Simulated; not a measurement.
# HCl: geometry relaxation

The run: geometry relaxation of HCl. Method and program: RKS PBE0-D4/def2-TZVP.

Figures and captions count atoms from 1; the log counts them from 0 in places.

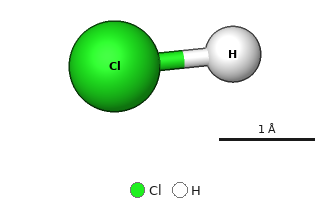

**Figure 1.** The structure as given in the input (ball-and-stick view, seen at a tilt).

Summary:

- outcome: converged
- total energy: −12535.3211 eV
- mean-field energy: −12535.3165 eV
- dispersion energy: −0.0046 eV
- SCF solution under orbital rotations: stable
- largest force (length of the vector) at the end: under 0.001 eV/Å
- dipole moment: 1.26 D
- hardware: 4 threads of Intel Xeon @ 2.50GHz, 180 GiB of memory available, shared host
- wall time: 1.2 s (CPU time 2.6 s)
- peak memory: 0.46 GiB

The input:
```yaml
crystal:
  periodic: [false, false, false]
  atoms:
    - {symbol: Cl, position_ang: [2.097428, -1.047262, -1.360374]}
    - {symbol: H, position_ang: [1.312671, -2.058765, -1.380187]}
basis:
  gaussian: {orbitals: def2-TZVP}
hamiltonian: {xc: pbe0, dispersion: d4}
relax: {f_tol: 0.005, max_steps: 200}
```

Launch command:
```bash
dft run in.yaml --threads 4 --pin off --events-out ev --progress --plain --max-ram 9574MiB
```

Output:
```
Functional definition: PBE0
  name "PBE0"
  cite "Adamo & Barone, J. Chem. Phys. 110, 6158 (1999) doi:10.1063/1.478522"
  cite "Perdew, Burke & Ernzerhof, Phys. Rev. Lett. 77, 3865 (1996) doi:10.1103/PhysRevLett.77.3865"
  parent pbe
  parameter a = 0.25
  parameter kappa = 0.804
  parameter beta = 0.06672455060314922
  exchange = (1 - a)*pbe_x(kappa = kappa, mu = beta*pi^2/3) + a*exact_x
  correlation = pbe_c(beta = beta)
312 factors; their error is unknown
mean field evaluation 1: about -12535.0601 eV, gradient 9.4e0 eV
mean field evaluation 2: about -12535.1419 eV, gradient 8.7e0 eV
mean field evaluation 4: about -12535.2778 eV, gradient 2.2e-1 eV
mean field evaluation 8: about -12535.3164 eV, gradient 5.6e-4 eV
mean field -12535.31642034 eV, -460.6643817048 hartree, gradient 4.2e-5 eV, S^2 0.000000; 0 other end points of the search recorded, 0 dependent functions left out
the calculation of the forces begins
reference -12535.31643569 eV, -460.6643822690 hartree; 9, 9 occupied and 34, 34 virtual orbitals, 312 factors
relax step   1: F+E_penalty+E_count = -12535.32099944 eV  Δ(F+E_penalty+E_count) = +0.000e0 eV  max|allowed force component| = 3.849e-2 eV/Å  Δτ_max = 0.0000 Å  (21 SCF iters, accepted)
these checks for a lower state are left out or cut short: starts, cluster_reference, orbital_swaps, neighbouring_geometries, increment
312 factors; their error is unknown
mean field evaluation 16: about -12535.3165 eV, gradient 5.7e-5 eV
mean field -12535.31645182 eV, -460.6643828618 hartree, gradient 5.7e-5 eV, S^2 0.000000; 0 other end points of the search recorded, 0 dependent functions left out
the calculation of the forces begins
reference -12535.31646717 eV, -460.6643834258 hartree; 9, 9 occupied and 34, 34 virtual orbitals, 312 factors
relax step   2: F+E_penalty+E_count = -12535.32103022 eV  Δ(F+E_penalty+E_count) = -3.077e-5 eV  max|allowed force component| = 1.568e-2 eV/Å  Δτ_max = 0.0004 Å  (16 SCF iters, accepted)
these checks for a lower state are left out or cut short: starts, cluster_reference, orbital_swaps, neighbouring_geometries, increment
312 factors; their error is unknown
mean field -12535.31645841 eV, -460.6643831038 hartree, gradient 3.9e-5 eV, S^2 0.000000; 0 other end points of the search recorded, 0 dependent functions left out
the calculation of the forces begins
reference -12535.31647375 eV, -460.6643836677 hartree; 9, 9 occupied and 34, 34 virtual orbitals, 312 factors
relax step   3: F+E_penalty+E_count = -12535.32103631 eV  Δ(F+E_penalty+E_count) = -6.097e-6 eV  max|allowed force component| = 4.170e-5 eV/Å  Δτ_max = 0.0003 Å  (16 SCF iters, accepted)
312 factors; their error is unknown
mean field evaluation 32: about -12535.3165 eV, gradient 5.6e-4 eV
```

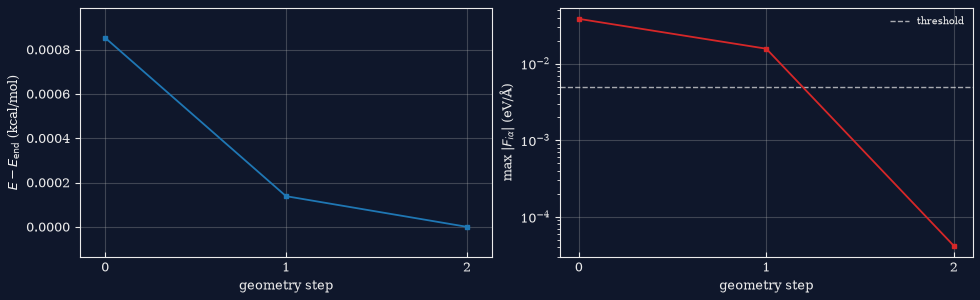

**Figure 2.** Progress of the relaxation, step by step (the first geometry is step 0 here and step 1 in the log). Over 2 geometry steps the energy falls by next to nothing (0.0 kcal/mol). Largest force component: 0.038 eV/Å at the start, under 0.0001 eV/Å at the end. The atoms keep their places after the best rigid fit (all moves are under 0.005 Å).

```
mean field -12535.31645841 eV, -460.6643831038 hartree, gradient 3.9e-5 eV, S^2 0.000000; 1 other end points of the search recorded, 0 dependent functions left out
the calculation of the forces begins
reference -12535.31647375 eV, -460.6643836677 hartree; 9, 9 occupied and 34, 34 virtual orbitals, 312 factors
Total energy: -12535.32105166 eV, -460.6645519027 hartree
Atom 0 at     2.096964    -1.047860    -1.360386 Å, force     0.000032     0.000042     0.000001 eV/Å
Atom 1 at     1.313135    -2.058167    -1.380175 Å, force    -0.000032    -0.000042    -0.000001 eV/Å
Dipole moment:    -0.160959    -0.207466    -0.004064 e Å
```

Trajectory as extended XYZ (Å, eV, eV/Å), 3 frames, from step=1 to step=3:
```
2
Properties=species:S:1:pos:R:3:forces:R:3 step=1 energy=-12535.32100
Cl    2.0974   -1.0473   -1.3604   -0.0299  -0.0385  -0.0008
H     1.3127   -2.0588   -1.3802    0.0299   0.0385   0.0008
2
Properties=species:S:1:pos:R:3:forces:R:3 step=2 energy=-12535.32103
Cl    2.0972   -1.0476   -1.3604   -0.0122  -0.0157  -0.0003
H     1.3129   -2.0584   -1.3802    0.0122   0.0157   0.0003
2
Properties=species:S:1:pos:R:3:forces:R:3 step=3 energy=-12535.32104
Cl    2.0970   -1.0479   -1.3604    0.0000   0.0000   0.0000
H     1.3131   -2.0582   -1.3802    0.0000   0.0000   0.0000
```

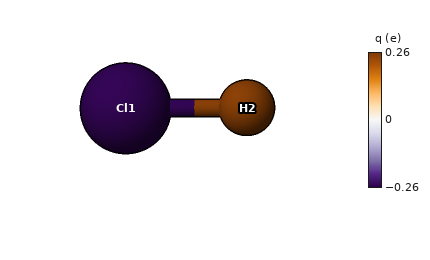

**Figure 3.** Mulliken charges, as the colour of each atom (ball-and-stick view, seen on its broad side; atoms are numbered from 1 in the order of the input). By element: Cl −0.25 and H +0.25 e.
